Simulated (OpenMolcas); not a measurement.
# Nb²⁺ among point charges: CASSCF levels and susceptibility, part 2 of 2

How does a field of 6 point charges split the states of Nb²⁺, and what χT follows?

OpenMolcas 26.06; ANO-RCC-VDZP, DKH2, active space 3 electrons in 5 orbitals (4d), orbitals: per spin and parity. Surroundings: 6 point charges of -1 e arranged as a trigonal prism (D3h), 2.1 Å from the ion, with a polar angle of 56.0° against the regular 49.1°. The active orbitals were held to one l. Earlier steps stand in the parts before.

## 5. RASSI: spin-orbit coupling between the states

File a.inp:

```
&RASSI
NrOfJobIphs=2 10 40
1 2 3 4 5 6 7 8 9 10
1 2 3 4 5 6 7 8 9 10 11 12 13 14 15 16 17 18 19 20 21 22 23 24 25 26 27
28 29 30 31 32 33 34 35 36 37 38 39 40
IphNames
JOB001
JOB002
EJob
SpinOrbit
DIPRint=1.0
SOCoupling=1000.0
Subsets=2
Property=9
'ANGMOM' 1 'ANGMOM' 2 'ANGMOM' 3 'MLTPL  1' 1 'MLTPL  1' 2 'MLTPL  1' 3
'AMFI' 1 'AMFI' 2 'AMFI' 3
SOProperty=3
'ANGMOM' 1 'ANGMOM' 2 'ANGMOM' 3
```

What it wrote:

```text
SPIN-FREE ENERGIES:
  (Shifted by EMIN (a.u.) =      -3819.1518669858)

 SF State       Relative EMIN(au)   Rel lowest level(eV)    D:o, cm**(-1)      L_eff

     1             0.0000000000        0.0000000000              0.0000         3.0
     2             0.0062815084        0.1709285505           1378.6317         3.0
     3             0.0062815084        0.1709285505           1378.6317         3.0
     4             0.0133675428        0.3637493692           2933.8365         2.9
     5             0.0133675512        0.3637496001           2933.8384         2.9
    11             0.0335904524        0.9140427734           7372.2521         3.9
    12             0.0335904640        0.9140430895           7372.2547         3.9
     6             0.0394438135        1.0733208444           8656.9164         3.0
     7             0.0394438271        1.0733212144           8656.9194         3.0
    13             0.0533815612        1.4525862815          11715.8985         4.4
    14             0.0533815612        1.4525862815          11715.8985         4.4
    15             0.0561942248        1.5291227565          12333.2068         4.3
    16             0.0561942269        1.5291228142          12333.2072         4.3
    17             0.0576602479        1.5690152754          12654.9616         3.5
    18             0.0579536317        1.5769986571          12719.3520         4.1
    19             0.0579536317        1.5769986571          12719.3520         4.1
     8             0.0592326241        1.6118018118          13000.0583         1.0
    20             0.0654448428        1.7808448964          14363.4828         2.7
    21             0.0654448484        1.7808450490          14363.4840         2.7
    22             0.0657829416        1.7900450334          14437.6869         3.2
     9             0.0688890090        1.8745654313          15119.3898         1.1
    10             0.0688890179        1.8745656746          15119.3918         1.1
    23             0.0755136932        2.0548322735          16573.3400         4.9
    24             0.0755136932        2.0548322735          16573.3400         4.9
    25             0.0860166172        2.3406313935          18878.4653         2.2
    26             0.0860166172        2.3406313935          18878.4653         2.2
    27             0.0896002215        2.4381462354          19664.9756         4.6
    28             0.0896002260        2.4381463568          19664.9766         4.6
    29             0.0931606873        2.5350314440          20446.4075         3.9
    30             0.0931765368        2.5354627333          20449.8861         5.0
    31             0.0931765368        2.5354627333          20449.8861         5.0
    32             0.0966160697        2.6290571891          21204.7763         4.6
    33             0.0966160697        2.6290571891          21204.7763         4.6
    34             0.0975924453        2.6556257229          21419.0659         2.7
    35             0.0992301922        2.7001910884          21778.5099         2.7
    36             0.0992301980        2.7001912461          21778.5111         2.7
    37             0.1042233477        2.8360617693          22874.3808         3.8
    38             0.1042233491        2.8360618074          22874.3811         3.8
    39             0.1247008816        3.3932838534          27368.6800         2.8
    40             0.1247008845        3.3932839346          27368.6807         2.8
Eigenvalues of complex Hamiltonian:
   -----------------------------------
  (Shifted by EMIN (a.u.) =      -3819.1518669858)

 SO State       Relative EMIN(au)   Rel lowest level(eV)    D:o, cm**(-1)     J-value

     1            -0.0012806151        0.0000000000              0.0000         2.8
     2            -0.0012806151        0.0000000000              0.0000         2.8
     3            -0.0005279848        0.0204801141            165.1833         2.9
     4            -0.0005279848        0.0204801141            165.1833         2.9
     5             0.0020818846        0.0914982774            737.9834         1.6
     6             0.0020818846        0.0914982774            737.9834         1.6
     7             0.0047439823        0.1639376447           1322.2463         2.0
     8             0.0047439823        0.1639376447           1322.2463         2.0
     9             0.0073104053        0.2337735742           1885.5110         2.0
    10             0.0073104053        0.2337735742           1885.5110         2.0
    11             0.0097677363        0.3006409566           2424.8328         1.7
    12             0.0097677363        0.3006409566           2424.8328         1.7
    13             0.0122562607        0.3683571544           2971.0008         3.1
    14             0.0122562607        0.3683571544           2971.0008         3.1
    15             0.0132853346        0.3963596814           3196.8564         3.7
    16             0.0132853346        0.3963596814           3196.8564         3.7
    17             0.0135636010        0.4039316966           3257.9288         3.4
    18             0.0135636010        0.4039316966           3257.9288         3.4
    19             0.0140148192        0.4162099707           3356.9598         2.9
    20             0.0140148192        0.4162099707           3356.9598         2.9
    21             0.0313513873        0.8879620205           7161.8967         3.4
    22             0.0313513873        0.8879620205           7161.8967         3.4
    23             0.0359144821        1.0121301545           8163.3802         3.4
    24             0.0359144821        1.0121301545           8163.3802         3.4
    25             0.0368671264        1.0380529267           8372.4615         2.8
    26             0.0368671264        1.0380529267           8372.4615         2.8
    27             0.0387817285        1.0901519047           8792.6681         3.2
    28             0.0387817285        1.0901519047           8792.6681         3.2
    29             0.0402857723        1.1310790210           9122.7675         3.1
    30             0.0402857723        1.1310790210           9122.7675         3.1
    31             0.0413978665        1.1613406468           9366.8440         2.7
    32             0.0413978665        1.1613406468           9366.8440         2.7
    33             0.0524631420        1.4624421327          11795.3913         2.4
    34             0.0524631420        1.4624421327          11795.3913         2.4
    35             0.0533812331        1.4874246640          11996.8890         2.4
    36             0.0533812331        1.4874246640          11996.8890         2.4
    37             0.0540126086        1.5046052654          12135.4599         4.2
    38             0.0540126086        1.5046052654          12135.4599         4.2
    39             0.0560464210        1.5599481213          12581.8301         3.1
    40             0.0560464210        1.5599481213          12581.8301         3.1
    41             0.0567469433        1.5790103033          12735.5770         2.8
Weights of the five most important spin-orbit-free states for each spin-orbit state.

 SO State  Total energy (au)           Spin-free states, spin, and weights
 -------------------------------------------------------------------------------------------------------
    1        -0.001281       1 1.5  0.9270    4 1.5  0.0341    5 1.5  0.0341   17 0.5  0.0035   34 0.5  0.0004
    2        -0.001281       1 1.5  0.9270    4 1.5  0.0341    5 1.5  0.0341   17 0.5  0.0035   34 0.5  0.0004
    3        -0.000528       1 1.5  0.9699    4 1.5  0.0140    5 1.5  0.0140   16 0.5  0.0004   15 0.5  0.0004
    4        -0.000528       1 1.5  0.9699    4 1.5  0.0140    5 1.5  0.0140   16 0.5  0.0004   15 0.5  0.0004
    5         0.002082       2 1.5  0.4937    3 1.5  0.4937   11 0.5  0.0039   12 0.5  0.0039    6 1.5  0.0012
    6         0.002082       3 1.5  0.4937    2 1.5  0.4937   11 0.5  0.0039   12 0.5  0.0039    6 1.5  0.0012
    7         0.004744       3 1.5  0.4962    2 1.5  0.4962    6 1.5  0.0016    7 1.5  0.0016   11 0.5  0.0011
    8         0.004744       3 1.5  0.4962    2 1.5  0.4962    6 1.5  0.0016    7 1.5  0.0016   11 0.5  0.0011
    9         0.007310       2 1.5  0.4977    3 1.5  0.4977    6 1.5  0.0011    7 1.5  0.0011   14 0.5  0.0006
   10         0.007310       2 1.5  0.4977    3 1.5  0.4977    6 1.5  0.0011    7 1.5  0.0011   14 0.5  0.0006
   11         0.009768       3 1.5  0.4974    2 1.5  0.4974   14 0.5  0.0023   13 0.5  0.0023   32 0.5  0.0004
   12         0.009768       2 1.5  0.4974    3 1.5  0.4974   14 0.5  0.0023   13 0.5  0.0023   32 0.5  0.0004
```

These steps: 9.1 s of run time, 1 thread of Arm Neoverse V2, shared host.

Spin-free states, with their symmetry labels:

```csv
state,degeneracy,E (cm-1),free-ion L (%)
4A2,1,0,F (99)
quartet,2,1379,F (100)
4E,2,2934,F (96)
2E,2,7372,G (52)
4E,2,8657,F (100)
2E,2,11716,G (57)
2E,2,12333,G (58)
2A1,1,12655,G (69)
doublet,2,12719,G (90)
4A2,1,13000,P (99)
2E,2,14363,P (54)
2A2,1,14438,P (56)
4E,2,15119,P (96)
doublet,2,16573,H (89)
2E,2,18878,D (64)
2E,2,19665,H (73)
2A2,1,20446,H (57)
2E,2,20450,H (100)
2E,2,21205,H (57)
2A1,1,21419,D (69)
2E,2,21779,D (69)
2E,2,22874,H (43)
2E,2,27369,F (79)
2A2,1,28261,F (83)
```

With spin-orbit coupling:

```csv
E (cm-1),Degeneracy,Label,2S+1,g
0.0,2,E1/2,4,1.99 2.70 2.70
165.2,2,E3/2,4,0.00 0.00 5.94
738.0,2,E3/2,4,0.00 0.00 0.02
1322,2,E1/2,4,0.00 0.00 4.01
1886,2,E1/2,4,0.00 0.00 8.00
2425,2,E3/2,4,0.00 0.00 12.00
2971,2,E1/2,4,2.80 2.80 3.12
3197,2,E1/2,4,0.88 4.06 4.06
3258,2,E3/2,4,0.00 0.00 4.02
3357,2,E1/2,4,0.00 0.00 7.96
7162,2,E3/2,2,0.00 0.00 2.01
8163,2,E1/2,2,0.00 0.00 6.02
8372,2,E1/2,4,0.01 0.01 1.97
8793,2,E3/2,4,0.00 0.00 2.02
9123,2,E1/2,4,0.00 0.00 5.98
9367,2,E1/2,4,0.00 0.00 9.94
11795,2,E1/2,2,0.00 0.00 6.21
11997,2,E3/2,2,0.00 0.00 10.00
12135,2,E1/2,2,0.11 1.62 1.62
12582,2,E1/2,2,0.00 0.00 4.03
12736,2,E3/2,4,0.00 0.00 5.03
12756,2,E1/2,2,0.04 0.04 1.93
13107,2,E1/2,4,1.80 3.30 3.30
13215,2,E3/2,2,0.00 0.00 4.57
```

The table of states holds 24 of 29 computed; the rest, higher up, is left out. Labels of spin-orbit levels are those of the rotation subgroup (D3 for D3h). Principal g values are given for doublets only; a zero marks a field direction without first-order Zeeman splitting.

Powder χT (cm³ K/mol): 0.58 at 2 K, 0.59 at 5 K, 0.61 at 10 K, 0.64 at 20 K, 0.74 at 50 K, 0.90 at 100 K, 1.02 at 150 K, 1.10 at 200 K, 1.16 at 250 K, 1.21 at 300 K.

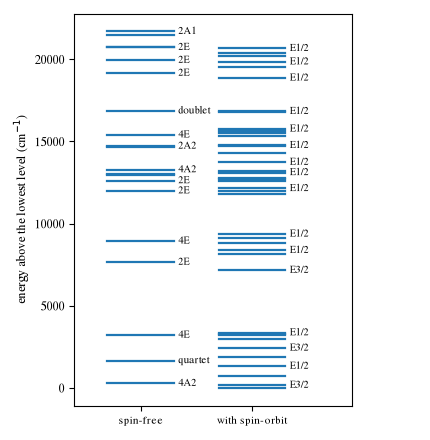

The states in the field without (left) and with (right) spin-orbit coupling.

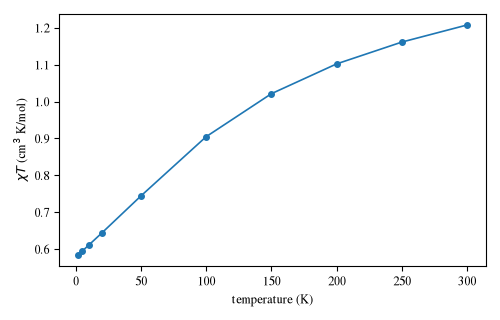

χT against temperature.

## 6. Summary of results

What follows sums up all 2 parts.

| quantity | value |
| --- | --- |
| method | CASSCF |
| spin-free ground state | 4A2, 1-fold in its orbital part |
| first state of the same spin within the active space | quartet at 1380 cm⁻¹ |
| lowest level | 2-fold E1/2, g = 1.99, 2.70, 2.70 |
| next level | 165.2 cm⁻¹ |
| χT at 300 K | 1.21 cm³ K/mol |
| effective moment at 300 K | 3.11 μB |

In words: The spin-free ground state (4A2) comes to 99 % from free-ion F terms and keeps the highest spin of the shell. χT at 300 K is 1.21, against 1.88 cm³ K/mol for the spin alone, so spin-orbit coupling lowers it. The field of point charges can differ much from that of real complexes. Point charges carry no covalency, so the field is a model and not that of real ligands.
